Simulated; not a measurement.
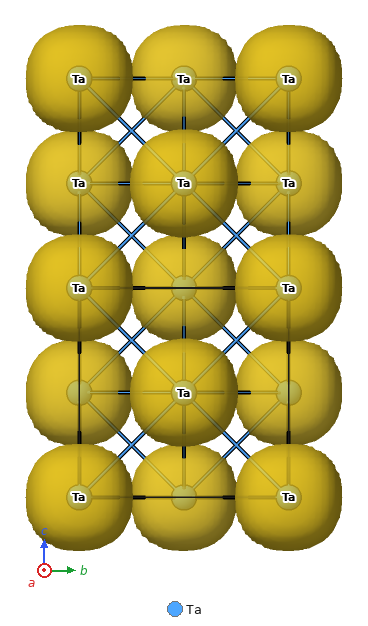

The picture shows: Ta. Isosurface of the valence electron density at 0.4 e/Å³ (yellow), seen along the a axis. Sticks mark near contacts.

Space group Fm-3m; computed pressure about −6 GPa in this cell.

The calculation used an electronic-structure code, Kohn-Sham DFT of a periodic cell, PBEsol, built-in PAW.

Core electrons are frozen (PAW), and the valence fields are smoothed inside the atomic spheres.

Input file:

```
crystal:
  lattice: { a: 4.22, b: 4.22, c: 4.22, alpha: 90.0, beta: 90.0, gamma: 90.0 }
  space_group: 225
  reduce_to_primitive: true
  atoms:
    - { symbol: Ta, wyckoff: "4a", position: [0.0, 0.0, 0.0] }
hamiltonian:
  xc: pbesol
  pseudopotentials: { kind: paw }
kpoints:
  mp_grid: { grid: [11, 11, 11] }
scf:
  occupations: { method: tetrahedron }
output:
  forces: true
  stress: true
  write_density: true
  write_potential: true
  elf: true
  volumetric_format: npy
```

Command:

```sh
dft run input.yaml --threads 1 --pin off --max-ram 2560MiB --backend cpu --events-out ev --progress --plain --runs-dir out
```

Below, planes, directions and counts refer to the conventional cell (a = 4.22 Å, b = 4.22 Å, c = 4.22 Å, α = 90.00°, β = 90.00°, γ = 90.00°).

How is the density connected at this value?

Answer. At this value the density breaks into separate islands; it holds about 75 % of the electrons treated as valence (semicore included). It bridges none of the near contacts. It is pinched off along the shortest Ta–Ta (2.98 Å) contacts. On the grid the lowest density along these lines, outside the cores, is 0.27 e/Å³ (Ta–Ta, 2.98 Å).

The PBEsol single point behind this took 1 s (wall time) on one thread of Arm Neoverse V1, with a peak memory of 0.26 GiB. The host was shared, and the program was a development build.
